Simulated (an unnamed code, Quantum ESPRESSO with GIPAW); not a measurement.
# ZnCl2: NMR parameters from first principles

Aim: the magnetic shielding tensor of every site in ZnCl2 and the field gradients at its nuclei.

Main program and level: Quantum ESPRESSO with GIPAW 8.0dev (patched build); DFT, PBE, plane-wave PAW (pslibrary 1.0.0 recipes), scalar-relativistic, GIPAW; a patched development version of the program.

The database entry behind the starting cell has ideal inner coordinates that were not refined, so it need not match the best structure at ambient conditions.

## Step 1: Set-up

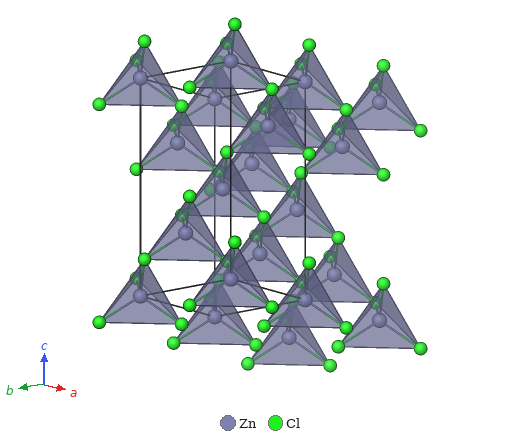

The starting structure, seen from a free direction (zinc blue, chlorine green). 2×1×1 cells are drawn. This picture shows the conventional cell, with its axes. Some periodic images of atoms are drawn too.

The cell is an entry of the Crystallography Open Database; it need not be the form that is stable at ambient conditions.

## Step 2: Ground state

First the ground state. The response equations take the occupied wavefunctions as exact, so conv_thr is set much tighter than for an energy. No empty states are asked for: the response is solved without them. The mesh has a spacing of 0.42 Å⁻¹ at most. The PAW files were made with ld1.x from the pslibrary 1.0.0 recipes, with GIPAW reconstruction switched on.

scf.in

```
&control
  calculation = 'scf'
  prefix = 'x'
  outdir = './tmp/'
  pseudo_dir = './'
/
&system
  ibrav = 0
  nat = 6
  ntyp = 2
  ecutwfc = 55
  ecutrho = 330
  nbnd = 26
/
&electrons
  conv_thr = 1.0d-10
  mixing_beta = 0.7
  electron_maxstep = 100
/
ATOMIC_SPECIES
  Zn 65.380 Zn.pbe-dn-kjpaw_psl.1.0.0-gipaw.UPF
  Cl 35.450 Cl.pbe-n-kjpaw_psl.1.0.0-gipaw.UPF
CELL_PARAMETERS angstrom
  -2.69900000 2.69900000 5.16500000
  2.69900000 -2.69900000 5.16500000
  2.69900000 2.69900000 -5.16500000
ATOMIC_POSITIONS crystal
  Zn 0.75000000 0.25000000 0.50000000
  Zn 0.00000000 0.00000000 0.00000000
  Cl 0.12500000 0.62500000 0.00000000
  Cl 0.87500000 0.87500000 0.50000000
  Cl 0.62500000 0.12500000 0.00000000
  Cl 0.37500000 0.37500000 0.50000000
K_POINTS automatic
  4 4 4 0 0 0
```

On the command line:

```
> mpirun -np 2 pw.x -nk 2 -in scf.in > scf.out
```

The program printed:

```text
using ibrav=0 with symmetry is DISCOURAGED, use correct ibrav instead

     bravais-lattice index     =            0
     lattice parameter (alat)  =      12.1365  a.u.
     unit-cell volume          =    1015.6234 (a.u.)^3
     number of atoms/cell      =            6
     number of atomic types    =            2
     number of electrons       =        52.00
     number of Kohn-Sham states=           26
     kinetic-energy cutoff     =      55.0000  Ry
     charge density cutoff     =     330.0000  Ry
     scf convergence threshold =      1.0E-10
     mixing beta               =       0.7000
     number of iterations used =            8  plain     mixing
     Exchange-correlation= SLA-PW-PBX-PBC
                           (   1   4   3   4   0   0   0)
[...]
Zn               12.00    65.38000     Zn( 1.00)
     Cl                7.00    35.45000     Cl( 1.00)

      8 Sym. Ops. (no inversion) found ( 4 have fractional translation)
[...]
number of k points=    13
[...]
Dense  grid:   102881 G-vectors     FFT dimensions: (  72,  72,  72)

     Smooth grid:    56027 G-vectors     FFT dimensions: (  60,  60,  60)

     Check: negative core charge=   -0.000001

     Initial potential from superposition of free atoms

     starting charge      51.9925, renormalised to      52.0000
     Starting wfcs are   34 randomized atomic wfcs

     Self-consistent Calculation

     iteration #  1     ecut=    55.00 Ry     beta= 0.70
     Davidson diagonalization with overlap
     ethr =  1.00E-02,  avg # of iterations =  1.9

     Threshold (ethr) on eigenvalues was too large:
     Diagonalizing with lowered threshold

     Davidson diagonalization with overlap
     ethr =  3.06E-04,  avg # of iterations =  3.8

     total energy              =    -805.21512197 Ry
     estimated scf accuracy    <       0.14139693 Ry

     iteration #  2     ecut=    55.00 Ry     beta= 0.70
     Davidson diagonalization with overlap
     ethr =  2.72E-04,  avg # of iterations =  2.6

     total energy              =    -805.25439279 Ry
     estimated scf accuracy    <       0.02780991 Ry

     iteration #  3     ecut=    55.00 Ry     beta= 0.70
[...]
total energy              =    -805.25946296 Ry
     estimated scf accuracy    <       0.00418455 Ry

[...]
total energy              =    -805.26093871 Ry
[...]
iteration # 13     ecut=    55.00 Ry     beta= 0.70
     Davidson diagonalization with overlap
     ethr =  9.04E-13,  avg # of iterations =  1.7

     total energy              =    -805.26093871 Ry
     estimated scf accuracy    <          1.7E-10 Ry

     iteration # 14     ecut=    55.00 Ry     beta= 0.70
     Davidson diagonalization with overlap
     ethr =  3.24E-13,  avg # of iterations =  4.1

     End of self-consistent calculation
     [one-electron energies left out]

!    total energy              =    -805.26093871 Ry
     total all-electron energy =    -10876.729421 Ry
     estimated scf accuracy    <          1.6E-11 Ry

     The total energy is the sum of the following terms:
     one-electron contribution =    -242.14582104 Ry
     hartree contribution      =     162.00098888 Ry
     xc contribution           =    -137.79689390 Ry
     ewald contribution        =    -214.74621161 Ry
     one-center paw contrib.   =    -372.57300104 Ry

     convergence has been achieved in  14 iterations
[...]
JOB DONE.
```

It converged in 14 cycles to an estimated accuracy of 2e-11 Ry, on 13 irreducible k-points.

## Step 3: GIPAW: job nmr

The job finds the current that a weak uniform field induces (applied as a long wave, q_gipaw) and the field that this current makes at each nucleus. On atoms with p or d valence electrons much of the paramagnetic part arises close to the nucleus, where the PAW partial waves rebuild the true states. pawproj makes the reconstruction use the PAW data sets' own projectors.

nmr.in

```
&inputgipaw
  job = 'nmr'
  prefix = 'x'
  tmp_dir = './tmp/'
  restart_mode = 'from_scratch'
  verbosity = 'low'
  q_gipaw = 0.01
  spline_ps = .true.
  conv_threshold = 1.0d-14
  use_nmr_macroscopic_shape = .true.
  pawproj(1) = .true.
  pawproj(2) = .true.
/
```

On the command line:

```
> mpirun -np 2 gipaw.x -in nmr.in > nmr.out
```

The program printed:

```text
[banner, memory and clock lines left out]
[a note of our patched build left out]

     Parallelizing q-star over 1 images

     IMPORTANT: XC functional enforced from input :
     Exchange-correlation= PBE
                           (   1   4   3   4   0   0   0)
     Any further DFT definition will be discarded
     Please, verify this is what you really want

     Check: negative core charge=   -0.000001
[...]
alpha_pv=     27.8406 eV

     spline_ps is .false., expect some extrapolation errors

     q-space interpolation up to    66.00 Rydberg

     GIPAW job: nmr
     NMR macroscopic correction: yes
             0.6667          0.0000          0.0000
             0.0000          0.6667          0.0000
             0.0000          0.0000          0.6667
[...]
Computing the magnetic susceptibility     isolve=0    ethr=  0.1000E-13
     Starting from scratch
     k-point #    1 of    13      pool #  1
[...]
End of magnetic susceptibility calculation

     f-sum rule (1st term):
           -42.0712         -0.0000          0.0000
            -0.0000        -42.0712          0.0000
             0.0000          0.0000        -42.0643

     f-sum rule (2nd term):
            -0.6429          0.0000          0.0000
             0.0000         -0.6429         -0.0000
             0.0000          0.0000         -0.6502

     f-sum rule (should be   -42.7134):
           -42.7141         -0.0000          0.0000
            -0.0000        -42.7141          0.0000
             0.0000          0.0000        -42.7144

[... susceptibilities left out ...]
     Contributions to the NMR chemical shifts: -------------------------------

     Macroscopic shape contribution in ppm:                    9.91
             9.9150         -0.0000         -0.0000
            -0.0000          9.9150         -0.0000
            -0.0000          0.0000          9.9052

     Core contribution in ppm:

     Atom  1  Zn  pos: (  0.000000  0.420252  0.402112)  core sigma:        2275.73
     Atom  2  Zn  pos: (  0.000000  0.000000  0.000000)  core sigma:        2275.73
     Atom  3  Cl  pos: (  0.210126 -0.210126  0.603168)  core sigma:        1050.85
     Atom  4  Cl  pos: (  0.210126  0.210126  1.005280)  core sigma:        1050.85
     Atom  5  Cl  pos: ( -0.210126  0.210126  0.603168)  core sigma:        1050.85
     Atom  6  Cl  pos: (  0.210126  0.210126  0.201056)  core sigma:        1050.85

     Bare contribution in ppm:

     Atom  1  Zn  pos: (  0.000000  0.420252  0.402112)  bare sigma:          36.01
[...]
Atom  2  Zn  pos: (  0.000000  0.000000  0.000000)  bare sigma:          36.01
[...]
Atom  3  Cl  pos: (  0.210126 -0.210126  0.603168)  bare sigma:          71.15
[...]
Atom  4  Cl  pos: (  0.210126  0.210126  1.005280)  bare sigma:          71.15
[...]
Atom  5  Cl  pos: ( -0.210126  0.210126  0.603168)  bare sigma:          71.15
[...]
Atom  6  Cl  pos: (  0.210126  0.210126  0.201056)  bare sigma:          71.15
[...]
Diamagnetic contribution in ppm:

     Atom  1  Zn  pos: (  0.000000  0.420252  0.402112)  dia sigma:         214.03
[...]
Atom  2  Zn  pos: (  0.000000  0.000000  0.000000)  dia sigma:         214.03
[...]
Atom  3  Cl  pos: (  0.210126 -0.210126  0.603168)  dia sigma:          -8.29
[...]
Atom  4  Cl  pos: (  0.210126  0.210126  1.005280)  dia sigma:          -8.29
[...]
Atom  5  Cl  pos: ( -0.210126  0.210126  0.603168)  dia sigma:          -8.29
[...]
Atom  6  Cl  pos: (  0.210126  0.210126  0.201056)  dia sigma:          -8.29
[...]
Paramagnetic contribution in ppm:

     Atom  1  Zn  pos: (  0.000000  0.420252  0.402112)  para sigma:         702.76
[...]
Atom  2  Zn  pos: (  0.000000  0.000000  0.000000)  para sigma:         702.76
[...]
Atom  3  Cl  pos: (  0.210126 -0.210126  0.603168)  para sigma:        -430.84
[...]
Atom  4  Cl  pos: (  0.210126  0.210126  1.005280)  para sigma:        -430.84
[...]
Atom  5  Cl  pos: ( -0.210126  0.210126  0.603168)  para sigma:        -430.84
[...]
Atom  6  Cl  pos: (  0.210126  0.210126  0.201056)  para sigma:        -430.84
[...]
Paramagnetic US occ-occ contribution in ppm:

     Atom  1  Zn  pos: (  0.000000  0.420252  0.402112)  para_oo sigma:          -2.42
[...]
Atom  2  Zn  pos: (  0.000000  0.000000  0.000000)  para_oo sigma:          -2.42
[...]
Atom  3  Cl  pos: (  0.210126 -0.210126  0.603168)  para_oo sigma:          -2.75
[...]
Atom  4  Cl  pos: (  0.210126  0.210126  1.005280)  para_oo sigma:          -2.75
[...]
Atom  5  Cl  pos: ( -0.210126  0.210126  0.603168)  para_oo sigma:          -2.75
[...]
Atom  6  Cl  pos: (  0.210126  0.210126  0.201056)  para_oo sigma:          -2.75
[...]
Paramagnetic US L_R Q_R contribution in ppm:

     Atom  1  Zn  pos: (  0.000000  0.420252  0.402112)  para_lq sigma:       -1790.63
[...]
Atom  2  Zn  pos: (  0.000000  0.000000  0.000000)  para_lq sigma:       -1790.63
[...]
Atom  3  Cl  pos: (  0.210126 -0.210126  0.603168)  para_lq sigma:         167.86
[...]
Atom  4  Cl  pos: (  0.210126  0.210126  1.005280)  para_lq sigma:         167.86
[...]
Atom  5  Cl  pos: ( -0.210126  0.210126  0.603168)  para_lq sigma:         167.86
[...]
Atom  6  Cl  pos: (  0.210126  0.210126  0.201056)  para_lq sigma:         167.86
[...]
Total NMR chemical shifts in ppm: ---------------------------------------
     (adopting the Simpson convention for anisotropy and asymmetry)-----------

     Atom  1  Zn  pos: (  0.000000  0.420252  0.402112)  Total sigma:        1445.39
          1453.9848          6.0777         -0.0000
            -6.0777       1453.9848         -0.0000
            -0.0000         -0.0000       1428.1991

     Zn      1    anisotropy:    -25.79    eta:    0.0000
[...]
Atom  2  Zn  pos: (  0.000000  0.000000  0.000000)  Total sigma:        1445.39
[... its tensor is left out ...]
     Atom  3  Cl  pos: (  0.210126 -0.210126  0.603168)  Total sigma:         857.89
           855.2619          0.0000         35.3653
             0.0000        861.8931         -0.0000
            28.3176          0.0000        856.5279

     Cl      3    anisotropy:    -50.77    eta:    0.7637
[...]
Atom  4  Cl  pos: (  0.210126  0.210126  1.005280)  Total sigma:         857.89
[... its tensor is left out ...]
     Atom  5  Cl  pos: ( -0.210126  0.210126  0.603168)  Total sigma:         857.89
[... its tensor is left out ...]
     Atom  6  Cl  pos: (  0.210126  0.210126  0.201056)  Total sigma:         857.89
[... its tensor is left out ...]
```

The f-sum rule is met to 1.0e-3 of 42.7 (0.002 %). Converged shieldings require that this miss be small, but a small miss does not prove them.

From the symmetric part of each tensor, with principal values σ11 ≤ σ22 ≤ σ33: σ_iso is their mean, the span is σ33 − σ11 and the skew 3(σ_iso − σ22)/span. (gipaw.x prints an anisotropy in another convention.)

| site | atom no. | atoms in cell | σ_iso (ppm) | span (ppm) | skew |
| --- | --- | --- | --- | --- | --- |
| Zn | 1 | 2 | 1435 | 26 | -1.00 |
| Cl | 3 | 4 | 848.0 | 63.7 | -0.19 |

The printed totals hold a macroscopic shape term of 9.9 ppm, which is taken off the shieldings here and below (some reference lines add a sphere's term back, as they say). It is the term of a spherical sample, from the valence susceptibility, a rough estimate, since the susceptibility converges slowly and lacks part of the PAW terms. Differences within the crystal don't depend on it, but shieldings of different compounds can't be compared to better than a few ppm without it.

An axis of order three or more runs through Zn, so two principal values coincide and the skew is ±1. In this run the largest span is that of Cl (site symmetry 2), with principal values 814.1, 852.0 and 877.8 ppm.

## Step 4: Quadrupolar couplings

35Cl and 67Zn have a quadrupole moment, which couples to the field gradient and broadens the lines. The gradient is a property of the ground-state density and needs no response; it is taken from a second code that counts the whole PAW charge. C_Q = eQV_zz/h, with Q = -0.08112 barn for 35Cl, 0.122 barn for 67Zn.

This step: DFT, PBE, plane-wave PAW, default files (PAW set soft_2), scalar-relativistic, field gradients (unnamed code), on the same atoms.

The gradients were asked for in a first single point on this cell, whose log ends:

```text
[... set-up, SCF cycles and energies left out ...]
--- PAW observables at the nuclei: V_zz in 10²¹ V/m², potentials from the cell's mean, atoms counted from 1 ---
  atom   1  Zn V_zz =    +0.033985   η = 0.0000   by run symmetry: allowed   C_q = +0.1003 MHz
  atom   2  Zn V_zz =    +0.033985   η = 0.0000   by run symmetry: allowed   C_q = +0.1003 MHz
  atom   3  Cl V_zz =   -13.484139   η = 0.7557   by run symmetry: allowed   C_q = +26.4488 MHz
  atom   4  Cl V_zz =   -13.484139   η = 0.7557   by run symmetry: allowed   C_q = +26.4488 MHz
  atom   5  Cl V_zz =   -13.484139   η = 0.7557   by run symmetry: allowed   C_q = +26.4488 MHz
  atom   6  Cl V_zz =   -13.484139   η = 0.7557   by run symmetry: allowed   C_q = +26.4488 MHz
--- Band table (eV; the first three rows and the last of 18) ---
  k-point 0: bands = ["-12.3995", "-11.7390", "-11.7390", "-11.6961", "-3.7340", "-3.6073", "-3.6073", "-3.4726", "-3.3824", "-3.2597", "-3.1915", "-3.1872", "-3.1872", "-3.1332", "-2.6301", "-1.2609", "-0.6156", "-0.6156", "-0.3340", "-0.3324", "0.1345", "0.4717", "0.4717", "1.4523", "1.4523", "1.5118", "5.4105", "7.6654", "7.8465", "9.3433", "9.3433", "11.0551"]
  k-point 1: bands = ["-12.2951", "-11.7932", "-11.7842", "-11.7092", "-3.7215", "-3.6173", "-3.6164", "-3.4565", "-3.3611", "-3.2872", "-3.2339", "-3.2076", "-3.1556", "-3.1354", "-2.5416", "-1.6766", "-0.7570", "-0.4479", "-0.4396", "0.0842", "0.3253", "0.6145", "0.6725", "0.9599", "1.2759", "1.3935", "6.0918", "7.6633", "8.5084", "9.3579", "9.7038", "10.1353"]
  k-point 2: bands = ["-12.0601", "-11.8938", "-11.8461", "-11.7869", "-3.6847", "-3.6446", "-3.5868", "-3.4790", "-3.3328", "-3.3225", "-3.2497", "-3.2297", "-3.1736", "-3.1456", "-2.4587", "-2.2055", "-0.8420", "-0.6115", "-0.3404", "0.3789", "0.5489", "0.8279", "0.9741", "1.0133", "1.1305", "1.2567", "6.6925", "7.0822", "9.3061", "9.3604", "10.1017", "10.2588"]
  k-point 17: bands = ["-12.0418", "-12.0299", "-11.7985", "-11.7381", "-3.6752", "-3.6734", "-3.5797", "-3.5633", "-3.4402", "-3.4030", "-3.3135", "-3.2787", "-3.1821", "-3.1655", "-1.9363", "-1.8022", "-0.3401", "-0.2418", "0.0079", "0.1630", "0.2220", "0.4764", "0.5672", "0.9271", "0.9599", "1.1417", "6.9966", "7.1626", "7.9388", "8.1268", "9.2369", "9.2522"]

[the lines on potentials at the nuclei are left out]
```

Wall time 4.6 s (2 threads of Arm Neoverse V2, shared host); peak memory 0.44 GiB; 8.7 s of CPU time.

The same from gipaw.x, job efg, which warns that it leaves out the neighbours' augmentation charge. V_zz in 10²¹ V/m²:

| site | unnamed code | gipaw.x | η_Q, first | η_Q, second |
| --- | --- | --- | --- | --- |
| Zn | 0.034 | 0.249 | 0.00 | 0.00 |
| Cl | -13.484 | -14.801 | 0.76 | 0.77 |

Among gradients over 0.05 the ratio is farthest from one on Zn, by 634 %; the first column is used below.

The coupling of 35Cl on Cl (spin 3/2, C_Q 26.45 MHz) is strong: ν_Q = 3C_Q/[2I(2I−1)] reaches 34 % of the Zeeman splitting at 9.4 T. Second-order theory fails there; such lines are recorded static at high field, or by NQR.

## Step 5: Sites, surroundings and shifts

Covalently bonded atoms count as neighbours within 1.18 times the sum of their radii. Otherwise a cation's neighbours lie within 1.2 times its shortest bond (1.3 for large cations, each anion's radius taken off where they differ), and an anion's are the cations that count it.

| site | atom no. | atoms in cell | surroundings | bonds (Å) | σ_iso (ppm) | C_Q (MHz) | η_Q |
| --- | --- | --- | --- | --- | --- | --- | --- |
| Zn | 1 | 2 | ZnCl4 | 2.304 | 1435 | 0.10 | 0.00 |
| Cl | 3 | 4 | bound to Zn2 | 2.304 | 848.0 | 26.4 | 0.76 |

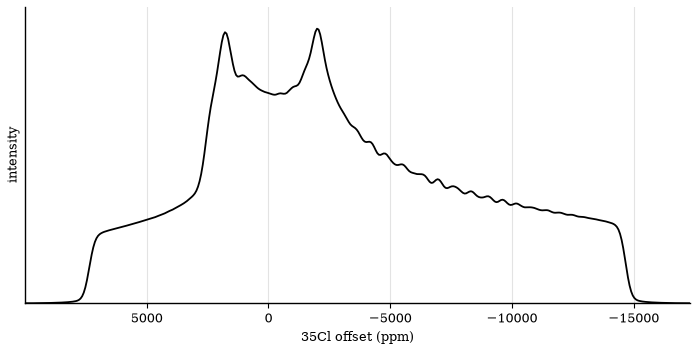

Simulated spectrum: 35Cl static powder, 20 T (83.5 MHz), central transition to second order, lines broadened by 440 ppm; the axis counts ppm from the isotropic position of Cl, as −Δσ; rigid lattice, with dipolar and J couplings and satellite transitions left out. Most prominent maxima (ppm: height): 1788: 0.99, -1992: 1.00.

## Step 6: Other settings and structures

Each row names what was changed: another cutoff tests the basis.

Changes of σ_iso (ppm) against the run above (PBE, cutoffs 55 and 330 Ry, mesh 4×4×4).

| run | f-sum miss | Zn | Cl |
| --- | --- | --- | --- |
| cutoffs 35 and 280 Ry (coarse on purpose) | 0.020 | +7.7 | -0.2 |

## Step 7: What came out

- 35Cl shielding without shape term: 848.0 ppm
- 35Cl size of C_Q: 26.45 MHz
- 67Zn shielding without shape term: 1435 ppm
- 67Zn size of C_Q: 0.10 MHz

35Cl has one site (bound to Zn2), with isotropic shielding 848.0 ppm (shape term left out) and C_Q 26.45 MHz. A shift needs a reference, δ = σ_ref − σ, fixed on measured compounds; these shieldings lie outside the range that the measured compounds cover, so none is given. A finer mesh and a higher cutoff were not carried through on these files. The cheaper run with cutoffs 35 and 280 Ry is off by 0.17 ppm on Cl, and by 7.7 ppm at most. This build of gipaw.x prints that it is not audited and that its numbers are no references by themselves. It also reports spline_ps as false although the input sets it; why was not traced. 1 further run of this session failed or came with warnings and is not shown (1 stopped by an error).

[Banner, clock, file and message-heading lines were taken out of the pw.x and gipaw.x logs.]

[Logs are printed without paths, hosts, clocks, repeated set-up lines and the standing remarks that a program may print on its own settings, such as how far it seeks lower states.]

[Hosts, paths, dates, database ids (printed as entryN), source tags and the programs' standing remarks are cut or masked in the printed files.]

[Where no reference line passes its bar on scatter, no shift is given, so a measured shift of this compound may stand uncompared.]
